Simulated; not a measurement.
# How HfN expands on heating

HfN (space group Fm3̄m, No. 225), with a = 4.468 Å. Computed with LDA phonons from the program in the quasi-harmonic approximation.

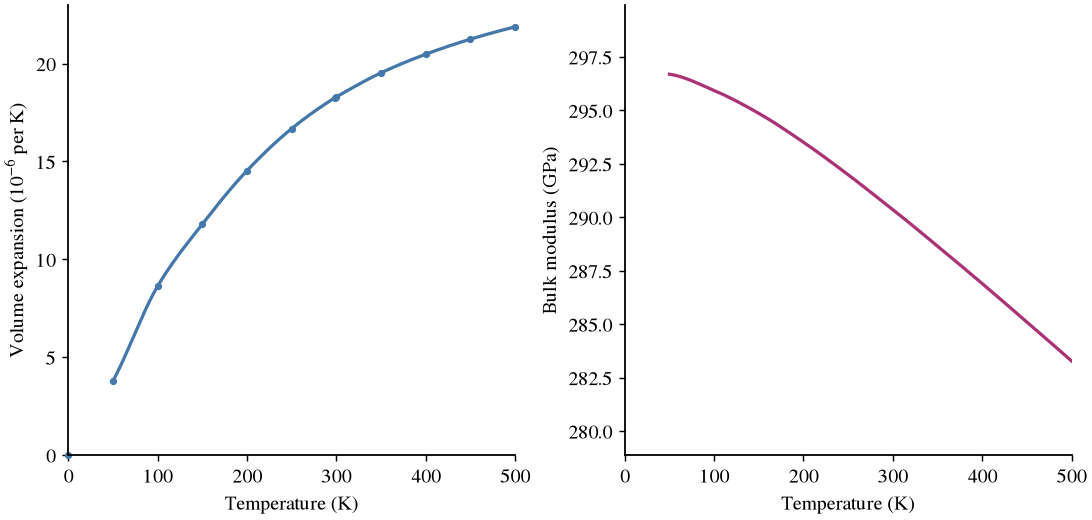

At 300 K the volume grows by 18.3 × 10⁻⁶ per kelvin, which is 6.1 × 10⁻⁶ for a length. The bulk modulus falls from 297 GPa near 0 K to 283 GPa at 500 K. The quasi-harmonic approximation behind this lets the phonons depend on the volume and on nothing else, which fails near melting.

Cost of the run (DFPT phonons and thermal expansion, LDA, HfN, 2 atoms, k-mesh 16×16×16, cutoff 487.2 eV, q-mesh 4×4×4): 25 min of wall time on 8 threads of Arm Neoverse V2, shared host.
